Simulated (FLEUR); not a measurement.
## Energy of Mg along an even scaling of the cell

System: Mg (1 atom in the cell).
Method: Kohn-Sham DFT of a periodic cell, PBE, all-electron, no spin polarisation (FLEUR MaX-R8.1 (later development tree)).

The 7 runs differ only in the geometry, by an even scaling of the cell at fixed fractional positions. The structure derives from a Materials Project entry.

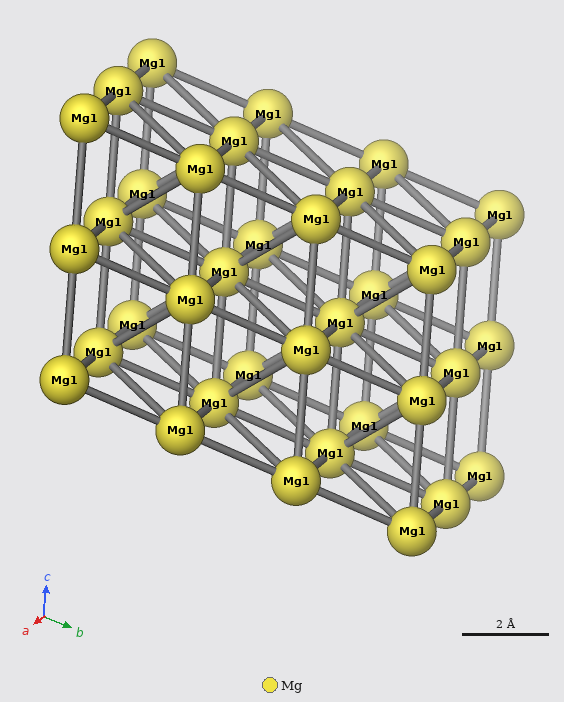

Figure 1. The structure of run 4 (ball-and-stick view of the cell of the calculation, repeated 2 × 3 × 2, seen slightly off an axis; atoms are numbered from 1 in the order of the input).

### Input of run 4
```
<?xml version="1.0" encoding="UTF-8" standalone="no"?>
<fleurInput fleurInputVersion="0.39">
   <comment>
      Mg                                                                                                  
   </comment>
   <calculationSetup>
      <cutoffs Kmax="3.8" Gmax="11.8" GmaxXC="11.8" numbands="0"/>
      <scfLoop itmax="60" minDistance="0.00001" maxIterBroyd="15" imix="Anderson" alpha="0.05" precondParam="0.0" spinf="2.0" sdNocoIR="T"/>
      <coreElectrons ctail="T" frcor="F" kcrel="0" coretail_lmax="0"/>
      <xcFunctional name="pbe" relativisticCorrections="F"/>
      <magnetism jspins="1"/>
      <soc l_soc="F" theta="0.0" phi="0.0" spav="F"/>
      <expertModes spex="0" secvar="F"/>
      <geometryOptimization l_f="T" forcealpha="1.0" forcemix="BFGS" epsdisp="0.0005" epsforce="0.0002"/>
      <ldaU l_linMix="F" mixParam="0.05" spinf="1.0"/>
   </calculationSetup>
   <cell>
      <bzIntegration valenceElectrons="10.0" mode="hist" fermiSmearingEnergy="0.00183747">
         <kPointListSelection listName="default-1"/>
         <!-- k-points included here -->
         <xi:include xmlns:xi="http://www.w3.org/2001/XInclude" href="kpts.xml"> </xi:include>
      </bzIntegration>
      <!-- symmetry operations included here -->
      <xi:include xmlns:xi="http://www.w3.org/2001/XInclude" href="sym.xml"> </xi:include>
      <bulkLattice scale="1.0">
         <bravaisMatrix>
            <row-1>   -3.4695213477579370     3.4695213477579370     3.1736136503522605</row-1>
            <row-2>    3.4695213477579370    -3.4695213477579370     3.1736136503522605</row-2>
            <row-3>    3.4695213477579370     3.4695213477579370    -3.1736136503522605</row-3>
         </bravaisMatrix>
      </bulkLattice>
   </cell>
   <atomSpecies>
      <species name="Magnesium (Mg)" element="Mg" atomicNumber="12">
         <mtSphere radius="2.65" gridPoints="879" logIncrement="0.013"/>
         <atomicCutoffs lmax="11" lnonsphr="8"/>
         <electronConfig flipSpins="F">
            <coreConfig>(1s1/2)</coreConfig>
            <valenceConfig>(2s1/2) (2p1/2) (2p3/2) (3s1/2)</valenceConfig>
         </electronConfig>
         <energyParameters s="3" p="2" d="3" f="4"/>
         <lo type="SCLO" l="0" n="2" eDeriv="0"/>
         <lo type="HELO" l="1" n="3" eDeriv="0"/>
         <lo type="HELO" l="1" n="3" eDeriv="1"/>
         <lo type="SCLO" l="2" n="3" eDeriv="2"/>
         <lo type="SCLO" l="3" n="4" eDeriv="2"/>
      </species>
   </atomSpecies>
   <atomGroups>
      <atomGroup species="Magnesium (Mg)">
         <relPos label="                   1">.0000000000 .0000000000 .0000000000</relPos>
         <force calculate="T" relaxXYZ="TTT"/>
      </atomGroup>
   </atomGroups>
   <output dos="F" band="F" slice="F">
      <checks vchk="F" cdinf="F"/>
      <bandDOS minEnergy="-.5*Htr" maxEnergy="0.5*Htr" sigma="0.015" storeEVData="T"/>
      <vacuumDOS vacdos="F" integ="F" star="F" nstars="0" locx1="0.0" locy1="0.0" locx2="0.0" locy2="0.0" nstm="0" tworkf="0.0"/>
      <unfoldingBand unfoldBand="F" supercellX="1" supercellY="1" supercellZ="1"/>
      <plotting iplot="0" polar="F">
         <plot TwoD="T" vec1="  1.0  0.0  0.0" vec2="  0.0  1.0  0.0" vec3="  0.0  0.0  1.0" zero="  0.0  0.0  0.0" file="plot"/>
      </plotting>
      <chargeDensitySlicing numkpt="0" minEigenval="0.0" maxEigenval="0.0" nnne="0" pallst="F"/>
      <specialOutput eonly="F"/>
      <moessbauerParams electricFieldGradient="T" isomerShift="T" coreHyperfine="T" valenceHyperfine="T"/>
      <magneticCircularDichroism mcd="F" energyLo="-10.0" energyUp="0.0"/>
   </output>
  <!-- We include the file relax.xml here to enable relaxations (see documentation) -->
  <xi:include xmlns:xi="http://www.w3.org/2001/XInclude" href="relax.xml"> <xi:fallback/> </xi:include>
</fleurInput>
```

Command:
```bash
inpgen -f crystal.txt -profile fastHighL; fleur_MPI
```

Lattice vectors (Å) and fractional positions of run 4:
```
  -1.835992    1.835992    1.679404
   1.835992   -1.835992    1.679404
   1.835992    1.835992   -1.679404
Mg  0.000000  0.000000  0.000000
```

Run 6 has the same physical settings and fractional positions; its lattice vectors (Å) are:
```
  -1.860152    1.860152    1.701504
   1.860152   -1.860152    1.701504
   1.860152    1.860152   -1.701504
```

### Results, with one run withheld

| run | volume per atom (Å³) | free energy per atom, from the lowest run given (meV) |
| --- | --- | --- |
| 1 | 21.286 | 15.81 |
| 2 | 21.738 | 8.22 |
| 3 | 22.191 | 3.21 |
| 4 | 22.644 | 0.55 |
| 5 | 23.097 | 0.00 |
| 6 | 23.550 | ? |
| 7 | 24.003 | 4.49 |

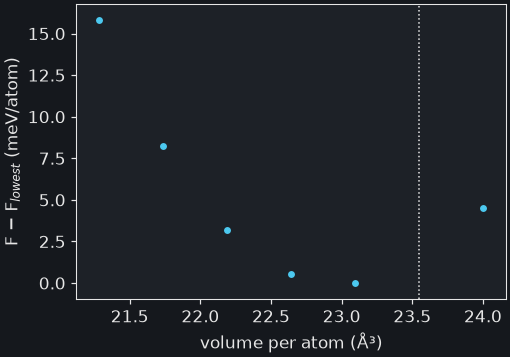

Figure 2. Free energy per atom of the runs given; the dotted line marks run 6.

What should run 6 give?

A cubic polynomial in V^(−2/3) (the Birch–Murnaghan form), fitted to the 6 runs given, misses them by under 0.01 meV per atom. With x = V^(−2/3) − 0.12561 Å⁻², it reads F = 1.3454 + 1441 x + 3.7249e+05 x² + 1.2989e+05 x³ (meV per atom). At run 6 it gives 1.38 meV per atom, and the run itself gives 1.37. The fit has its minimum at 22.992 Å³ per atom, where V d²F/dV² gives 35.2 GPa. Cell shape and fractional positions are held, so this is the stiffness under even scaling; the relaxed bulk modulus wasn't computed.

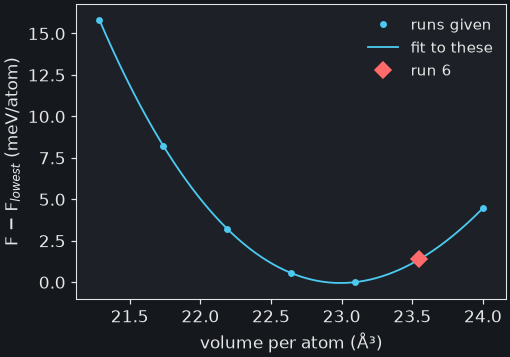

Figure 3. The fit and the withheld run.

### Output (run 6)
```
Welcome to FLEUR        (www.flapw.de)
      MaX-Release 8.1          (www.max-centre.eu)

 ========== k-point set info ==========
 Selected k-point list: default-1
 k-point list type: mesh
 11 x 11 x 11
 Number of k points: 126

 ------------Calculation Setup---------------------------
 Number of MPI-tasks      :            1
 Number of PE/node        :            1
 Number of OMP-threads    :            1
 Most efficient MPI parallelization for:
           1           2           3           6           7           9          14          18          21          42          63         126
 Additional eigenvalue parallelization possible
 Number of basis functions:          190
 Approximate size of matrices (H+S) per k-point:         0.001 GB
 --------------------------------------------------------

 Iteration:     1   Distance:       2.59113466 me/bohr^3

 Iteration:     2   Distance:       2.45946313 me/bohr^3

 Iteration:     3   Distance:       0.60097355 me/bohr^3

 Iteration:     4   Distance:       0.18681337 me/bohr^3

 Iteration:     5   Distance:       0.06687437 me/bohr^3

 Iteration:     6   Distance:       0.00750900 me/bohr^3

 Iteration:     7   Distance:       0.00802368 me/bohr^3

 Iteration:     8   Distance:       0.00015785 me/bohr^3

 Iteration:     9   Distance:       0.00014946 me/bohr^3

 Iteration:    10   Distance:       0.00000656 me/bohr^3

 ********************************************************************
 Run finished successfully
 Stop message:
   all done
 ********************************************************************
```

Wall-clock times: PBE equation of state (6 runs), 8.8 to 10 s each; PBE single point, 21 s. They ran on one thread of Intel Xeon 6975P-C (Granite Rapids). The times give a sense of scale, and aren't a controlled comparison. The hosts were shared with other jobs, which can slow a run.
